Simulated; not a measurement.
# Neighbours in RbCdF₃, shell by shell

RbCdF₃ (space group Pm3̄m, No. 221), a = 4.411 Å. The picture shows the structure after relaxing cell and atoms with PBEsol.

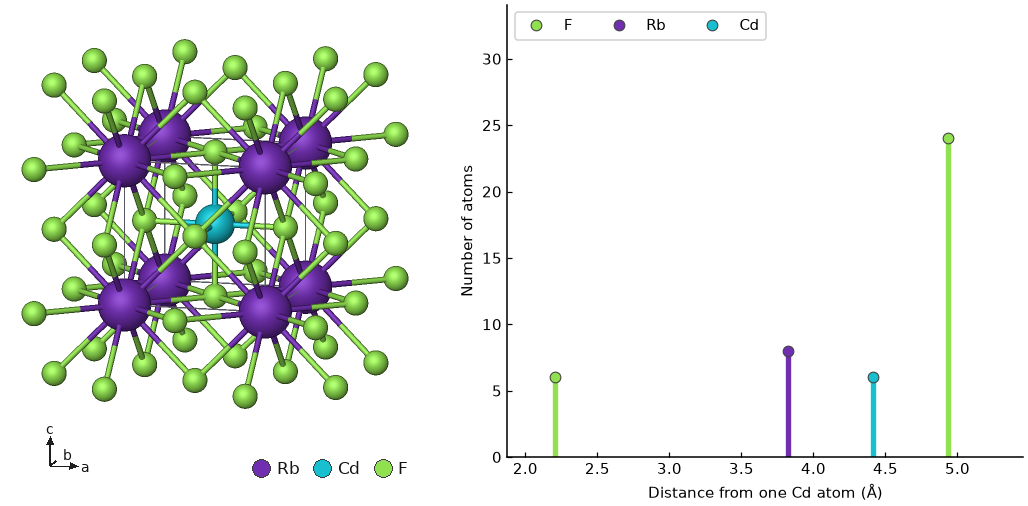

Counting outward from one Cd, the atoms come in shells: 6 F at 2.21 Å, 8 Rb at 3.82 Å, 6 Cd at 4.41 Å and 24 F at 4.93 Å. These are the distances at which a pair distribution function of the crystal peaks. The nearest other Cd atoms lie 4.41 Å away, 2.00 times as far as the first shell.

| distance (Å) | element | atoms |
| --- | --- | --- |
| 2.206 | F | 6 |
| 3.820 | Rb | 8 |
| 4.411 | Cd | 6 |
| 4.932 | F | 24 |

Whether RbCdF₃ takes this structure at room conditions isn't tested here.

Measured cost: 3 s on 4 threads of Arm Neoverse V2, shared host (cell relaxation, PBEsol, RbCdF3, 5 atoms, k-mesh 6×6×6, cutoff 420 eV).
